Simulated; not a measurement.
# Vibrational spectrum of crystalline Pb

Pb in the hexagonal space group P6₃/mmc; a = 3.473 Å and c = 5.725 Å. Frequencies computed with PBEsol by linear response on a 3 × 3 × 2 mesh of wavevectors, at the computed lattice constants.

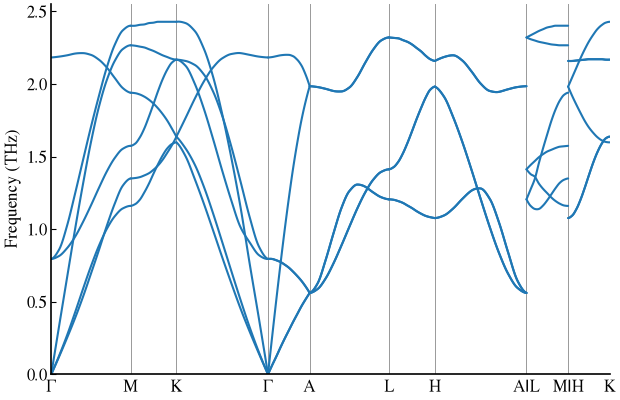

## Exercises

1. What do the slopes of the acoustic branches at Γ tell?
2. What is the highest frequency on the path, in THz and in meV?
3. How many atoms does the primitive cell hold, judging by the number of branches?
4. Which of the acoustic branches coincide along a line from Γ?

## Answers

1. Next to Γ, towards M, the slopes of the three acoustic branches are 0.7, 0.8 and 2.0 km/s; these are the speeds of sound in that direction.
2. 2.43 THz, which is 10.0 meV.
3. Two: there are 6 branches, three for each atom.
4. Along Γ–A, for example, the two lowest branches coincide: they are the transverse acoustic pair, which reaches 0.56 THz at A.

Pb normally takes another structure (Fm3̄m).

The underlying crystal structure is not the ambient form of Pb, or its cell was measured under non-ambient conditions.

Cost of the run (DFPT phonons, PBEsol, Pb, 2 atoms, k-mesh 15×15×8, cutoff 420 eV, q-mesh 3×3×2): 2.7 min of wall time on 4 threads of Arm Neoverse V1, shared host.
